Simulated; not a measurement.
## Cs2SnI6: what the settings do to the optical spectrum

Settings are changed, step by step, from a base run on Cs2SnI6.

Main program and level: unnamed code; DFT, PBE, plane-wave PAW, default files, scalar-relativistic, independent-particle optical response without local fields.

**1. The starting structure**

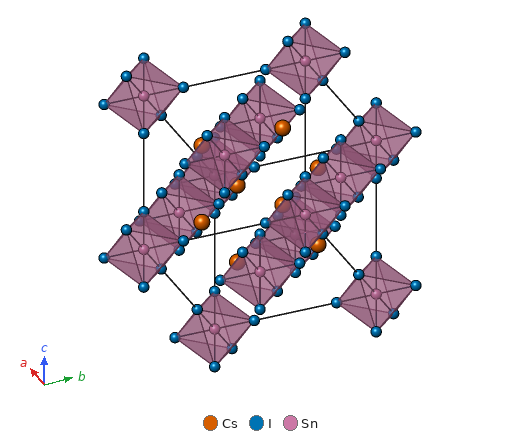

The cell as given, from a free direction (caesium orange, iodine blue, tin pink). This picture shows the conventional cell, with its axes. Some periodic images of atoms are drawn too.

**2. Spectrum**

The spectrum is a sum over vertical transitions between filled and empty bands at the fixed density, so many empty bands are needed.

input.yaml reads:

```yaml
crystal:
  lattice:
    - [0.0, 5.8138, 5.8138]
    - [5.8138, 0.0, 5.8138]
    - [5.8138, 5.8138, 0.0]
  atoms:
    - { symbol: Cs, position: [0.75, 0.75, 0.75] }
    - { symbol: Cs, position: [0.25, 0.25, 0.25] }
    - { symbol: I, position: [0.75464, 0.75464, 0.24536] }
    - { symbol: I, position: [0.24536, 0.24536, 0.75464] }
    - { symbol: I, position: [0.75464, 0.24536, 0.75464] }
    - { symbol: I, position: [0.24536, 0.75464, 0.75464] }
    - { symbol: I, position: [0.24536, 0.75464, 0.24536] }
    - { symbol: I, position: [0.75464, 0.24536, 0.24536] }
    - { symbol: Sn, position: [0.0, 0.0, 0.0] }
kpoints:
  mp_grid: { grid: [4, 4, 4] }
scf:
  occupations: { method: gaussian, width: 0.02 }
hamiltonian:
  xc: pbe
  pseudopotentials: { kind: paw }
output:
  optics:
    e_range: [0, 14]
    de: 0.05
    sigma: 0.15
    nscf_kmesh: { grid: [4, 4, 4] }
    bands: { spectra_wanted_up_to: 14 }
```

Started as:

```sh
dft run input.yaml --threads 4 --pin off --max-ram 8192MiB --backend cpu --events-out ev --progress --plain --runs-dir out
```

Numbers of over 12 decimals in the logs are rounded to 6 here.

Output:

```text
[...]
Crystal: 9 atoms, lattice volume = 393.016 Å³
Basis set: ecut = 420 eV, 7727 PW (Γ)
Bands: 81, of which v1, the nominal top of the filled ones, is band 67 counted from 1 (66 counted from 0)
[...]
Space group: Fm-3m (ITA 225), of the structure as read, at distance tolerance 7.3e-5 Å
k-points: 8 of 64
[...]
preconditioner: auto → Resta (q_TF=auto, 2.280 Å⁻¹)  ε∞=3.1  [insulator: Δε(μ)=0.173 eV  Ē_g=10.087 eV  σ=0.020 eV  W_gap=1.00  n_scr=64 (ndim 8)  ℏωp=14.5 eV  f_vac=0.063  D(μ)=0.00/eV (n_scr^D=0)  ε∞_Penn≈3.1]
[...]
SCF 1 converged in 10 iterations: F = -62451.364363 eV  dr2 = 8.85e-12
[...]
SCF converged after 10 iterations
Free energy (F): -62451.364363 eV
[...]
Fermi energy:    4.752973 eV
[...]
(head of the table of spectra)
# eps_inf(xx yy zz) = 5.825590 5.825590 5.825590
# eps_inf_bands = all
# eps_inf_summed_bands(xx yy zz) = 5.761481 5.761481 5.761481
# eps_inf_completed(xx yy zz) = 5.825590 5.825590 5.825590
# k_sum = mesh_cells
# eps2_relative_error = 0.0015
# eps_inf_relative_error = 0.0040
# f_sum_n_eff(xx yy zz) = 76.289716 76.289716 76.289716 of n_electrons = 134.000000
# f_sum_n_eff_momentum_only(xx yy zz) = 57.338754 57.338754 57.338754
# n_bands = 177
# n_bands_set_by = photon_energy
# valid_up_to_ev = 19.800820
# evaluated_top_ev = 65.850000
# all_electron_strengths = true
# band_completion = completed
# lanczos_steps = 6
# wanted_up_to_ev = 14.000000
# change_inside_cells = 0.0001 (estimated)
```

Elapsed: 2.3 min, on 4 threads of Arm Neoverse V1, shared host; peak memory 2.2 GiB.

This step gave:

| Item | Value |
| --- | --- |
| electronic dielectric constant ε∞, mean over x, y and z (by symmetry where fewer were run) | 5.826 |
| absorption onset, first axis (α over 10⁴ cm⁻¹, or the direct gap if that lies higher) | 0.6682 eV |
| main peak of Im epsilon, first axis | 6.259 eV |
| photocurrent from vertical transitions in a film 500 nm thick on a perfect mirror (two passes), AM1.5G, no front reflection, all carriers collected | 59.59 mA/cm² |
| least direct gap on the mesh | 0.1582 eV |
| bands summed | 177 |
| spectra valid up to | 19.80 eV |
| program's estimate of the k-sum error in Im epsilon | 0.15 % |
| electrons in the f-sum | 76.29 |

The Im ε, any direction has structure finer than the step of the table below, so its rows give means over 1 eV, whole bins alone (the curve runs from 0 to 14 eV). Peaks (eV: height): 1.6: 1.88, 4.2: 5.53, 6.2: 8.16, 8.5: 4.75, 13.2: 2.56.

Im ε, any direction against photon energy; means over each step:

| photon energy (eV) | Im ε, any direction |
| --- | --- |
| 1 | 1.33 |
| 2 | 1.11 |
| 3 | 0.282 |
| 4 | 3.50 |
| 5 | 4.65 |
| 6 | 6.76 |
| 7 | 4.75 |
| 8 | 3.72 |
| 9 | 3.69 |
| 10 | 2.12 |
| 11 | 1.33 |
| 12 | 1.41 |
| 13 | 2.23 |

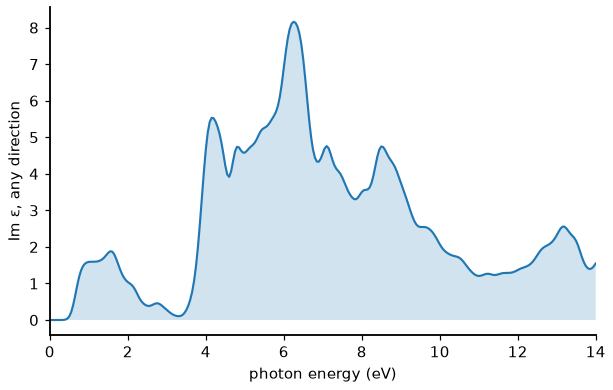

Im ε, any direction, plotted against photon energy.

**3. Functional LDA**

Another local or semilocal functional on the same cell shows how much of the result is the choice of functional.

This step: DFT, LDA, plane-wave PAW, default files, scalar-relativistic, independent-particle optical response without local fields.

Edit input.yaml of step 2 so:

```diff
@@ -20,3 +20,3 @@
 hamiltonian:
-  xc: pbe
+  xc: lda
   pseudopotentials: { kind: paw }
```

Output:

```text
[...]
Crystal: 9 atoms, lattice volume = 393.016 Å³
Basis set: ecut = 420 eV, 7727 PW (Γ)
Bands: 81, of which v1, the nominal top of the filled ones, is band 67 counted from 1 (66 counted from 0)
[...]
k-points: 8 of 64
[...]
SCF 1 converged in 9 iterations: F = -61032.568656 eV  dr2 = 5.54e-12
[...]
SCF converged after 9 iterations
Free energy (F): -61032.568656 eV
[...]
Fermi energy:    4.408685 eV
[...]
(head of the table of spectra)
# intraband_term = drude
# n_periodic_directions = 3
# eps1_interband_at_0(xx yy zz xy xz yz) = 6.412774 6.412774 6.412774 0.000000 0.000000 0.000000
# eps1_interband_at_0_completed(xx yy zz) = 6.478387 6.478387 6.478387
# k_sum = mesh_cells
# eps2_relative_error = 0.0004
# drude_weight_relative_error = 0.1029
# eps1_interband_at_0_relative_error = 0.0119
# f_sum_interband_n_eff(xx yy zz) = 75.884767 75.884767 75.884767
# f_sum_interband_n_eff_momentum_only(xx yy zz) = 57.272005 57.272005 57.272005
# fermi_ev = 4.418838
# fermi_mp_grid = 4 4 4
# fermi_mp_shift = 0 0 0
# occupation_method = gaussian
# smearing_width_ev = 2e-2
# drude_damping_ev = 0e0
# drude_plasma_energy_squared_ev2(xx yy zz xy xz yz) = 0.014595 0.014595 0.014595 -0.000000 -0.000000 -0.000000
# drude_plasma_energy_ev(xx yy zz) = 0.120809 0.120809 0.120809
# f_sum_intraband_n_eff(xx yy zz) = 0.004160 0.004160 0.004160
# f_sum_n_eff(xx yy zz) = 75.888927 75.888927 75.888927 of n_electrons = 134.000000
```

Elapsed: 9.8 min, on 4 threads; peak memory 2 GiB.

Read-outs, printed or worked out from the files:

| Quantity | Value |
| --- | --- |
| main peak of the optical conductivity above 1 eV, first axis | 6.147 eV |
| Drude plasma energy, first axis | 0.1208 eV |
| spectra valid up to | 19.64 eV |
| program's estimate of the k-sum error in Im epsilon | 0.04 % |
| electrons in the f-sum | 75.89 |

Bands touch or overlap by little at this level, so the carriers are few and their weight hangs on smearing, mesh and functional.

The runs together. Table of Im ε by photon energy; read off at these points:

| photon energy (eV) | base run | functional LDA |
| --- | --- | --- |
| 0.0 | 0 | - |
| 1.0 | 1.59 | 1.83 |
| 1.4 | 1.72 | 2.02 |
| 1.6 | 1.87 | 1.76 |
| 2.0 | 1.04 | 1.01 |
| 3.0 | 0.277 | 0.228 |
| 4.0 | 4.65 | 5.66 |
| 4.2 | 5.52 | 5.33 |
| 5.0 | 4.58 | 4.97 |
| 6.0 | 6.89 | 8.08 |
| 6.2 | 8.11 | 8.07 |
| 7.0 | 4.56 | 4.71 |
| 8.0 | 3.50 | 3.58 |
| 8.5 | 4.75 | 4.48 |
| 9.0 | 3.76 | 3.40 |
| 10.0 | 2.07 | 1.89 |
| 11.0 | 1.21 | 1.17 |
| 12.0 | 1.37 | 1.56 |
| 13.0 | 2.32 | 2.54 |
| 13.2 | 2.55 | 2.25 |
| 14.0 | 1.55 | 1.83 |

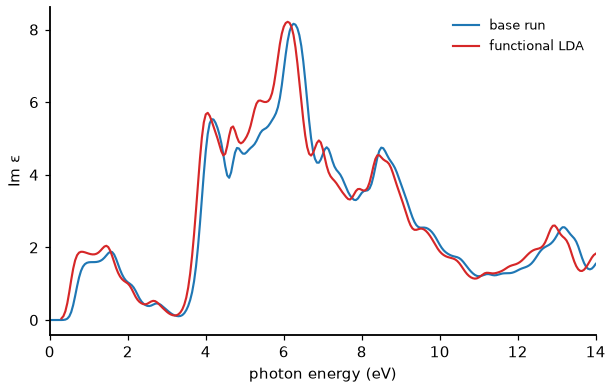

Im ε, plotted against photon energy.

**4. Results**

- electronic dielectric constant ε∞, mean over x, y and z (by symmetry where fewer were run) (independent particles): 5.83
- absorption onset, first axis (α over 10⁴ cm⁻¹, or the direct gap if that lies higher): 0.668 eV
- main peak of Im epsilon, first axis: 6.26 eV
- photocurrent from vertical transitions in a film 500 nm thick on a perfect mirror (two passes), AM1.5G, no front reflection, all carriers collected: 59.6 mA/cm²

In words: The absorption coefficient passes 10⁴ cm⁻¹ only at 0.67 eV, 0.51 eV above the least direct gap: the lowest transitions are weak or forbidden for this polarisation, or few states take part. Excitons and phonon-assisted transitions are missing, and so are local fields; PBE gaps are as a rule too small, which pulls the onset down and ε∞ up. In the base run ε includes the program's bounded estimate of what the bands above those summed add. Spin-orbit coupling is left out although heavy atoms are present.

[Logs are printed without paths, hosts, clocks, repeated set-up lines and the standing remarks that a program may print on its own settings, such as how far it seeks lower states.]

[Hosts, paths, dates, database ids (printed as entryN), source tags and the programs' standing remarks are cut or masked in the printed files.]
